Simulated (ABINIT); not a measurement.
# PbI2 (P-3m1): G0W0 with ABINIT, start to end, part 2 of 3

Aim: the G0W0 gap of PbI2 (P-3m1) on PBE, step by step.

ABINIT 10.8.3; PBE and many-body steps on it, plane waves. Known limits of the many-body steps: not at the basis limit; no spin-orbit coupling; coarse k mesh.

So far. Step 2 (Ground state): The gap is direct, at (0.000, 0.000, 0.500).

## Step 3: Bands along the symmetry lines

Level of this step: DFT, PBE, plane waves, norm-conserving pseudopotentials (ABINIT).

The cheap functional maps the bands first; the places of the edges decide which points the dearer methods must see.

Contents of run.abi:

```
acell 3*1.0 Angstrom
rprim 
  4.554999999978 0.000000000005 0.000000000000
  -2.277499999993 3.944745714217 0.000000000000
  0.000000000000 0.000000000000 6.977000000000
ntypat 2
znucl 82 53
natom 3
typat 1 2 2
xred 
  0.000000000000 0.000000000000 0.000000000000
  0.333333333333 0.666666666667 0.265000000000
  0.666666666667 0.333333333333 0.735000000000
pp_dirpath "pseudos"
pseudos "Pb.upf, I.upf"
ecut 34
iscf -2
irdden 1
kptopt 0
nkpt 39
kpt 
  0.00000000 0.00000000 0.00000000
  0.12500000 0.00000000 0.00000000
  0.25000000 0.00000000 0.00000000
  0.37500000 0.00000000 0.00000000
  0.50000000 0.00000000 0.00000000
  0.45833333 0.08333333 0.00000000
  0.41666666 0.16666666 0.00000000
  0.37500000 0.25000000 0.00000000
  0.33333333 0.33333333 0.00000000
  0.25000000 0.25000000 0.00000000
  0.16666666 0.16666666 0.00000000
  0.08333333 0.08333333 0.00000000
  0.00000000 0.00000000 0.00000000
  0.00000000 0.00000000 0.12500000
  0.00000000 0.00000000 0.25000000
  0.00000000 0.00000000 0.37500000
  0.00000000 0.00000000 0.50000000
  0.12500000 0.00000000 0.50000000
  0.25000000 0.00000000 0.50000000
  0.37500000 0.00000000 0.50000000
  0.50000000 0.00000000 0.50000000
  0.45833333 0.08333333 0.50000000
  0.41666666 0.16666666 0.50000000
  0.37500000 0.25000000 0.50000000
  0.33333333 0.33333333 0.50000000
  0.25000000 0.25000000 0.50000000
  0.16666666 0.16666666 0.50000000
  0.08333333 0.08333333 0.50000000
  0.00000000 0.00000000 0.50000000
  0.50000000 0.00000000 0.50000000
  0.50000000 0.00000000 0.37500000
  0.50000000 0.00000000 0.25000000
  0.50000000 0.00000000 0.12500000
  0.50000000 -0.00000000 0.00000000
  0.33333333 0.33333333 0.50000000
  0.33333333 0.33333333 0.37500000
  0.33333333 0.33333333 0.25000000
  0.33333333 0.33333333 0.12500000
  0.33333333 0.33333333 0.00000000
istwfk *1
nband 43
nbdbuf 2
tolwfr 1e-08
nstep 40
prtwf 0
prtvol 0
indata_prefix "in"
outdata_prefix "out"
tmpdata_prefix "tmp"
```

Started as:

```
OMP_NUM_THREADS=1 mpirun -n 8 abinit run.abi > log
```

Numbers of over 12 decimals in the logs are rounded to 6 here.

Log:

```text
.Version 10.8.3 of ABINIT. v10.8.2 released Aug 2026.

 Symmetries : space group P-3 m 1 (#164); Bravais hP (primitive hexag.)
[... echo of the input left out ...]
== DATASET  1 ==================================================================
-   mpi_nproc: 8, omp_nthreads: 1 (-1 if OMP is not activated)

--- !DatasetInfo
iteration_state: {dtset: 1, }
dimensions: {natom: 3, nkpt: 39, mband: 43, nsppol: 1, nspinor: 1, nspden: 1, mpw: 8051, }
cutoff_energies: {ecut:  34.0, pawecutdg:  -1.0, }
electrons: {nelect:   7.20000000E+01, charge:   0.00000000E+00, occopt:   1.00000000E+00, tsmear:   1.00000000E-02, }

 Real(R)+Recip(G) space primitive vectors, cartesian coordinates (Bohr,Bohr^-1):
 R(1)=  8.6077025  0.0000000  0.0000000  G(1)=  0.1161750  0.0670737  0.0000000
 R(2)= -4.3038513  7.4544890  0.0000000  G(2)=  0.0000000  0.1341474  0.0000000
 R(3)=  0.0000000  0.0000000 13.1846192  G(3)=  0.0000000  0.0000000  0.0758460
 Unit cell volume ucvol=  8.4600459E+02 bohr^3
 Angles (23,13,12)=  9.00000000E+01  9.00000000E+01  1.20000000E+02 degrees

 getcut: wavevector=  0.0000  0.0000  0.0000  ngfft=  48  48  72
         ecut(hartree)=     34.000   => boxcut(ratio)=   2.08046

--- Pseudopotential description ------------------------------------------------
- Pb Generated using ONCVPSP code by D. R. Hamann
- 82.00000  22.00000  220131                  znucl, zion, pspdat
12 -101130 3 -1 1692                          pspcod,pspxc,lmax,lloc,mmax
     nproj     2     2     2     1
  pspatm : epsatm=   27.21822286
         --- l  ekb(1:nproj) -->
             0   15.655587    1.914583
             1    7.187683    1.168328
             2    3.424574    0.432546
             3    9.337611
 pspatm: atomic psp has been read  and splines computed

- I Generated using ONCVPSP code by D. R. Hamann
- 53.00000  25.00000  220131                  znucl, zion, pspdat
12 -101130 3 -1 1188                          pspcod,pspxc,lmax,lloc,mmax
     nproj     2     2     2     2
  pspatm : epsatm=   25.72445091
         --- l  ekb(1:nproj) -->
[...]
pspatm: atomic psp has been read  and splines computed

--------------------------------------------------------------------------------

================================================================================
 prteigrs : about to open file out_EIG
 Non-SCF case, kpt    1 (  0.00000  0.00000  0.00000), residuals and eigenvalues=
  8.42E-09  7.66E-09  6.80E-09  2.51E-09  5.58E-09  3.16E-09  7.14E-09  3.06E-09
  5.77E-09  5.05E-09  3.40E-09  6.49E-09  7.05E-09  3.28E-09  4.11E-09  2.04E-09
  3.14E-09  1.74E-09  3.01E-09  6.95E-09  1.51E-09  8.29E-09  6.05E-09  8.35E-09
[...]
-6.2912E+00 -6.2912E+00 -4.9634E+00 -4.3330E+00 -4.3329E+00 -4.3326E+00
 -4.3326E+00 -4.3326E+00 -4.3326E+00 -2.8208E+00 -2.8205E+00 -2.8205E+00
 -1.4621E+00 -1.4620E+00 -1.4620E+00 -1.4608E+00 -1.4608E+00 -1.4605E+00
[...]
4.4206E-01
 Non-SCF case, kpt    3 (  0.25000  0.00000  0.00000), residuals and eigenvalues=
[...]
4.5211E-01
[...]
Non-SCF case, kpt   38 (  0.33333  0.33333  0.12500), residuals and eigenvalues=
[...]
4.8591E-01
 Non-SCF case, kpt   39 (  0.33333  0.33333  0.00000), residuals and eigenvalues=
[...]
5.3366E-02  5.3366E-02  6.0823E-02  8.6484E-02  8.6484E-02  1.2056E-01
  3.0447E-01  3.0447E-01  3.1484E-01  3.8341E-01  4.1125E-01  4.1125E-01
  4.8422E-01

--- !ResultsGS
iteration_state: {dtset: 1, }
comment   : Summary of ground state results
lattice_vectors:
- [  8.6077025,   0.0000000,   0.0000000, ]
- [ -4.3038513,   7.4544890,   0.0000000, ]
- [  0.0000000,   0.0000000,  13.1846192, ]
lattice_lengths: [   8.60770,    8.60770,   13.18462, ]
lattice_angles: [ 90.000,  90.000, 120.000, ] # degrees, (23, 13, 12)
lattice_volume:   8.4600459E+02
convergence: {deltae:  0.000E+00, res2:  0.000E+00, residm:  9.955E-09, diffor:  0.000E+00, }
etotal    :  -8.34903202E+02
entropy   :   0.00000000E+00
fermie    :   1.45742009E-01
cartesian_stress_tensor: null
pressure_GPa: null
xred      :
- [  0.0000E+00,   0.0000E+00,   0.0000E+00, Pb]
- [  3.3333E-01,   6.6667E-01,   2.6500E-01,  I]
- [  6.6667E-01,   3.3333E-01,   7.3500E-01,  I]
cartesian_forces: null
force_length_stats: {min: null, max: null, mean: null, }

 Integrated electronic density in atomic spheres:
 ------------------------------------------------
 Atom  Sphere_radius  Integrated_density
[...]
================================================================================

 ----iterations are completed or convergence reached----

 Mean square residual over all n,k,spin=   49.701E-10; max=  99.547E-10
 reduced coordinates (array xred) for    3 atoms
[...]
cartesian coordinates (angstrom) at end:
    1      0.000000     0.000000     0.000000
    2     -2.67e-12     2.629830     1.848905
    3      2.277500     1.314915     5.128095
 length scales=  1.889726125908  1.889726125908  1.889726125908 bohr
              =  1.000000000000  1.000000000000  1.000000000000 angstroms
 prteigrs : about to open file out_EIG
 Eigenvalues (hartree) for nkpt=  39  k points:
 kpt#   1, nband= 43, wtk=  1.00000, kpt=  0.0000  0.0000  0.0000 (reduced coord)
[...]
kpt#   2, nband= 43, wtk=  1.00000, kpt=  0.1250  0.0000  0.0000 (reduced coord)
[...]
kpt#   3, nband= 43, wtk=  1.00000, kpt=  0.2500  0.0000  0.0000 (reduced coord)
[...]
kpt#  38, nband= 43, wtk=  1.00000, kpt=  0.3333  0.3333  0.1250 (reduced coord)
[...]
0.41404    0.41404    0.48591
 kpt#  39, nband= 43, wtk=  1.00000, kpt=  0.3333  0.3333  0.0000 (reduced coord)
[...]
-0.44584   -0.44578   -0.44578   -0.27386   -0.27386   -0.12944    0.05337    0.05337
   0.06082    0.08648    0.08648    0.12056    0.30447    0.30447    0.31484    0.38341
   0.41125    0.41125    0.48422

== END DATASET(S) ==============================================================
================================================================================

 -outvars: echo values of variables after computation  --------
            nband          43
             nkpt          39
          spgroup         164
 [... the other variables as echoed above ...]

 Calculation completed.
```

The job ended after 32 s (8 MPI ranks of Arm Neoverse V2, shared host; peak memory 0.8 GiB).

This step gave:

```
gap                        : 2.234 eV
k of the valence top       : 0, 0, 0.5
k of the conduction bottom : 0, 0, 0.5
least direct gap           : 2.234 eV
```

The gap is 2.234 eV, as in the run before at this level.

Electronic bands along the path, in eV, zero at the top of the highest filled band:

```tsv
point	band 33	band 34	band 35	band 36	band 37	band 38	band 39	band 40
Γ	-1.02	-0.93	-0.93	-0.71	2.48	3.38	3.38	6.42
M	-2.08	-1.56	-0.77	-0.38	2.89	3.72	4.76	5.13
K	-2.31	-1.61	-1.61	-0.69	4.32	4.32	4.60	6.47
Γ	-1.02	-0.93	-0.93	-0.71	2.48	3.38	3.38	6.42
A	-1.15	-0.75	-0.75	0.00	2.23	3.20	3.20	6.47
L	-1.73	-1.34	-1.14	-0.66	3.25	3.77	4.17	5.86
H	-2.66	-0.77	-0.77	-0.08	3.39	3.39	4.19	7.10
A	-1.15	-0.75	-0.75	0.00	2.23	3.20	3.20	6.47
jump to L	-1.73	-1.34	-1.14	-0.66	3.25	3.77	4.17	5.86
M	-2.08	-1.56	-0.77	-0.38	2.89	3.72	4.76	5.13
jump to H	-2.66	-0.77	-0.77	-0.08	3.39	3.39	4.19	7.10
K	-2.31	-1.61	-1.61	-0.69	4.32	4.32	4.60	6.47
```

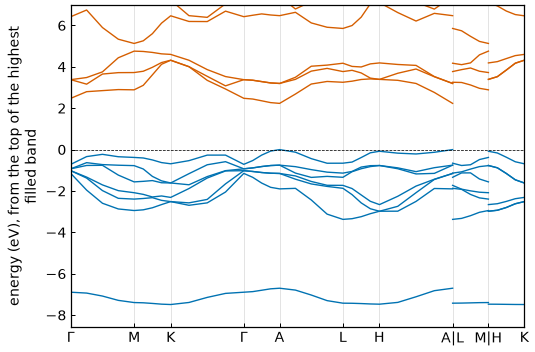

Electronic bands along the path; lines of filled and empty bands in two colours.

## Step 4: Empty states on the mesh, 3×3×2 mesh, 133 bands

The sums over transitions need many empty states on a uniform mesh; this step solves for them.

Contents of run.abi:

```
acell 3*1.0 Angstrom
rprim 
  4.554999999978 0.000000000005 0.000000000000
  -2.277499999993 3.944745714217 0.000000000000
  0.000000000000 0.000000000000 6.977000000000
ntypat 2
znucl 82 53
natom 3
typat 1 2 2
xred 
  0.000000000000 0.000000000000 0.000000000000
  0.333333333333 0.666666666667 0.265000000000
  0.666666666667 0.333333333333 0.735000000000
pp_dirpath "pseudos"
pseudos "Pb.upf, I.upf"
ecut 34
ngkpt 3 3 2
nshiftk 1
shiftk 0 0 0
kptopt 1
chksymbreak 0
iscf -2
irdden 1
istwfk *1
nband 133
nbdbuf 12
tolwfr 1e-09
nstep 60
prtvol 0
indata_prefix "in"
outdata_prefix "out"
tmpdata_prefix "tmp"
```

Started as:

```
OMP_NUM_THREADS=1 mpirun -n 6 abinit run.abi > log
```

Log:

```text
.Version 10.8.3 of ABINIT. v10.8.2 released Aug 2026.

 Symmetries : space group P-3 m 1 (#164); Bravais hP (primitive hexag.)
[... echo of the input left out ...]
== DATASET  1 ==================================================================
-   mpi_nproc: 6, omp_nthreads: 1 (-1 if OMP is not activated)

--- !DatasetInfo
iteration_state: {dtset: 1, }
dimensions: {natom: 3, nkpt: 6, mband: 133, nsppol: 1, nspinor: 1, nspden: 1, mpw: 8051, }
cutoff_energies: {ecut:  34.0, pawecutdg:  -1.0, }
electrons: {nelect:   7.20000000E+01, charge:   0.00000000E+00, occopt:   1.00000000E+00, tsmear:   1.00000000E-02, }

 Real(R)+Recip(G) space primitive vectors, cartesian coordinates (Bohr,Bohr^-1):
 R(1)=  8.6077025  0.0000000  0.0000000  G(1)=  0.1161750  0.0670737  0.0000000
 R(2)= -4.3038513  7.4544890  0.0000000  G(2)=  0.0000000  0.1341474  0.0000000
 R(3)=  0.0000000  0.0000000 13.1846192  G(3)=  0.0000000  0.0000000  0.0758460
 Unit cell volume ucvol=  8.4600459E+02 bohr^3
 Angles (23,13,12)=  9.00000000E+01  9.00000000E+01  1.20000000E+02 degrees

 getcut: wavevector=  0.0000  0.0000  0.0000  ngfft=  48  48  72
         ecut(hartree)=     34.000   => boxcut(ratio)=   2.08046

--- Pseudopotential description ------------------------------------------------
- Pb Generated using ONCVPSP code by D. R. Hamann
- 82.00000  22.00000  220131                  znucl, zion, pspdat
12 -101130 3 -1 1692                          pspcod,pspxc,lmax,lloc,mmax
     nproj     2     2     2     1
  pspatm : epsatm=   27.21822286
         --- l  ekb(1:nproj) -->
             0   15.655587    1.914583
             1    7.187683    1.168328
             2    3.424574    0.432546
             3    9.337611
 pspatm: atomic psp has been read  and splines computed

- I Generated using ONCVPSP code by D. R. Hamann
- 53.00000  25.00000  220131                  znucl, zion, pspdat
12 -101130 3 -1 1188                          pspcod,pspxc,lmax,lloc,mmax
     nproj     2     2     2     2
  pspatm : epsatm=   25.72445091
         --- l  ekb(1:nproj) -->
[...]
pspatm: atomic psp has been read  and splines computed

--------------------------------------------------------------------------------

================================================================================
 prteigrs : about to open file out_EIG
 Non-SCF case, kpt    1 (  0.00000  0.00000  0.00000), residuals and eigenvalues=
  9.78E-10  3.05E-10  5.20E-10  6.44E-10  4.97E-10  5.59E-10  5.49E-10  5.44E-10
  5.53E-10  3.07E-10  1.62E-10  2.41E-10  2.89E-10  3.27E-10  5.22E-10  2.99E-10
  7.21E-10  3.58E-10  4.04E-10  3.00E-10  2.70E-10  3.27E-10  1.56E-10  3.15E-10
[...]
2.04E-05  3.72E-07  2.61E-04  1.13E-04  1.19E-05
 -6.2912E+00 -6.2912E+00 -4.9634E+00 -4.3330E+00 -4.3329E+00 -4.3326E+00
 -4.3326E+00 -4.3326E+00 -4.3326E+00 -2.8208E+00 -2.8205E+00 -2.8205E+00
 -1.4621E+00 -1.4620E+00 -1.4620E+00 -1.4608E+00 -1.4608E+00 -1.4605E+00
[...]
1.5444E+00  1.5768E+00  1.5784E+00  1.5784E+00  1.5823E+00  1.5863E+00
  1.5863E+00  1.6040E+00  1.6040E+00  1.6071E+00  1.6154E+00  1.6387E+00
  1.6479E+00
 prteigrs : prtvol=0 or 1, do not print more k-points.

--- !ResultsGS
iteration_state: {dtset: 1, }
comment   : Summary of ground state results
lattice_vectors:
- [  8.6077025,   0.0000000,   0.0000000, ]
- [ -4.3038513,   7.4544890,   0.0000000, ]
- [  0.0000000,   0.0000000,  13.1846192, ]
lattice_lengths: [   8.60770,    8.60770,   13.18462, ]
lattice_angles: [ 90.000,  90.000, 120.000, ] # degrees, (23, 13, 12)
lattice_volume:   8.4600459E+02
convergence: {deltae:  0.000E+00, res2:  0.000E+00, residm:  9.982E-10, diffor:  0.000E+00, }
etotal    :  -8.34903202E+02
entropy   :   0.00000000E+00
fermie    :   1.45742009E-01
cartesian_stress_tensor: null
pressure_GPa: null
xred      :
- [  0.0000E+00,   0.0000E+00,   0.0000E+00, Pb]
- [  3.3333E-01,   6.6667E-01,   2.6500E-01,  I]
- [  6.6667E-01,   3.3333E-01,   7.3500E-01,  I]
cartesian_forces: null
force_length_stats: {min: null, max: null, mean: null, }

 Integrated electronic density in atomic spheres:
 ------------------------------------------------
 Atom  Sphere_radius  Integrated_density
[...]
================================================================================

 ----iterations are completed or convergence reached----

 Mean square residual over all n,k,spin=   46.383E-11; max=  99.824E-11
 reduced coordinates (array xred) for    3 atoms
[...]
0.333333333333      0.666666666667      0.265000000000
       0.666666666667      0.333333333333      0.735000000000

 cartesian coordinates (angstrom) at end:
    1      0.000000     0.000000     0.000000
    2     -2.67e-12     2.629830     1.848905
    3      2.277500     1.314915     5.128095
 length scales=  1.889726125908  1.889726125908  1.889726125908 bohr
              =  1.000000000000  1.000000000000  1.000000000000 angstroms
 prteigrs : about to open file out_EIG
 Eigenvalues (hartree) for nkpt=   6  k points:
 kpt#   1, nband=133, wtk=  0.05556, kpt=  0.0000  0.0000  0.0000 (reduced coord)
[...]
1.45411    1.45411    1.47348    1.48176    1.49972    1.49972    1.53047    1.54444
   1.54444    1.57680    1.57837    1.57837    1.58229    1.58626    1.58626    1.60399
   1.60404    1.60710    1.61543    1.63871    1.64795
 prteigrs : prtvol=0 or 1, do not print more k-points.

== END DATASET(S) ==============================================================
================================================================================

 -outvars: echo values of variables after computation  --------
            nband         133
             nkpt           6
          spgroup         164
 [... the other variables as echoed above ...]

 Calculation completed.
```

Run time: 39 s. Hardware: 6 MPI ranks; peak memory 0.61 GiB.

Numbers from this step:

```
gap                                                           : 2.234 eV
k of the valence top                                          : 0, 0, 0.5
k of the conduction bottom                                    : 0, 0, 0.5
least direct gap                                              : 2.234 eV
k points computed                                             : 6
lowest point of the top converged band, above the valence top : 38.06 eV
```

On this mesh the gap is 2.234 eV.

## Step 5: Screening, 3×3×2 mesh, 121 bands, screening to 98 eV

The RPA dielectric matrix is built and inverted for each q.

This step: RPA screening on PBE, plane waves, norm-conserving pseudopotentials.

run.abi, as its differences from that of step 4:

```diff
@@ -21,10 +21,11 @@
 chksymbreak 0
-iscf -2
-irdden 1
 istwfk *1
-nband 133
-nbdbuf 12
-tolwfr 1e-09
-nstep 60
-prtvol 0
+occopt 1
+irdwfk 1
+optdriver 3
+nband 121
+ecuteps 3.6
+inclvkb 2
+awtr 1
+symchi 1
 indata_prefix "in"
```

Started as:

```
OMP_NUM_THREADS=1 mpirun -n 8 abinit run.abi > log
```

Log:

```text
.Version 10.8.3 of ABINIT. v10.8.2 released Aug 2026.

 Symmetries : space group P-3 m 1 (#164); Bravais hP (primitive hexag.)
[... echo of the input left out ...]
== DATASET  1 ==================================================================
-   mpi_nproc: 8, omp_nthreads: 1 (-1 if OMP is not activated)

--- !DatasetInfo
iteration_state: {dtset: 1, }
dimensions: {natom: 3, nkpt: 6, mband: 121, nsppol: 1, nspinor: 1, nspden: 1, mpw: 8051, }
cutoff_energies: {ecut:  34.0, pawecutdg:  -1.0, }
electrons: {nelect:   7.20000000E+01, charge:   0.00000000E+00, occopt:   1.00000000E+00, tsmear:   1.00000000E-02, }

 SCREENING: Calculation of the susceptibility and dielectric matrices

 Based on a program developped by R.W. Godby, V. Olevano, G. Onida, and L. Reining.
 Incorporated in ABINIT by V. Olevano, G.-M. Rignanese, and M. Torrent.
.Using double precision arithmetic ; gwpc =  8

[... cell and pseudopotentials left out ...]
--------------------------------------------------------------------------------

 ==== K-mesh for the wavefunctions ====
 Number of points in the irreducible wedge :     6
[... list of points left out ...]
 Together with 12 symmetry operations and time-reversal symmetry
 yields    18 points in the full Brillouin Zone.

 ==== Q-mesh for the screening function ====
 Number of points in the irreducible wedge :     6
[... list of points left out ...]
 Together with 12 symmetry operations and time-reversal symmetry
 yields    18 points in the full Brillouin Zone.

 setmesh: FFT mesh size selected  =    25x   25x   45
          total number of points  =        28125

 vcoul_init : cutoff-mode = AUXILIARY_FUNCTION
 q-points for optical limit:   1
     1)      0.000010    0.000020    0.000030

- screening: taking advantage of time-reversal symmetry
- Maximum band index for partially occupied states nbvw = 36
- Remaining bands to be divided among processors   nbcw = 85
- Number of bands treated by each node ~10

 Number of electrons calculated from density =   72.0000; Expected =   72.0000
 average of density, n =  0.085106
 r_s =    1.4103
 omega_plasma =   28.1407 [eV]

 calculating chi0 at frequencies [eV] :
  1    0.000000E+00    0.000000E+00
  2    0.000000E+00    2.814074E+01

--------------------------------------------------------------------------------
  q-point number  1        q = ( 0.000000, 0.000000, 0.000000) [r.l.u.]
--------------------------------------------------------------------------------
[... chi0 elements left out ...]
 For q-point:  0.000010 0.000020 0.000030
  dielectric constant =   6.0830
  dielectric constant without local fields =   7.5363

  Average fulfillment of the sum rule on Im[epsilon] for q-point    1 :     49.58  [%]
[... wings left out ...]
  q-point number  2        q = ( 0.333333, 0.000000, 0.000000) [r.l.u.]
--------------------------------------------------------------------------------
[... chi0 elements left out ...]
  Average fulfillment of the sum rule on Im[epsilon] for q-point    2 :     55.03  [%]

 [... 4 further q-points ...]
```

It took 27 s on 8 MPI ranks; peak memory 2.1 GiB; 3.5 min of CPU time.

Numbers from this step:

- ε∞ with local fields, on this mesh, along the program's q direction: 6.083
- the same without local fields: 7.536
- plasma frequency: 28.14 eV
- plane waves in the screening matrix: 287

Local fields lower ε∞ by 19 %. On a Γ-centred mesh this coarse the value itself is usually too large, while a short band sum pulls it down.

(Part 2 of 3 ends here.)

[Paths, hosts, dates, memory and timing lines, banners, echoed tables and standing remarks are left out of the program output.]

[Logs are printed without paths, hosts, clocks, repeated set-up lines and the standing remarks that a program may print on its own settings, such as how far it seeks lower states.]

[Runs of the session that timed out or met a known fault of the program may be left out.]

[Hosts, paths, dates, database ids (printed as entryN), source tags and the programs' standing remarks are cut or masked in the printed files.]

[G0W0 gaps are taken among the corrected bands and points alone; a level outside them can change the order at an edge.]

[Where the unnamed code stands beside ABINIT at settings called matched, ABINIT's density can come from a denser mesh and the files from another edition; pairs whose starting gaps differed by over 0.03 eV were left out, so agreement reads better than it is.]
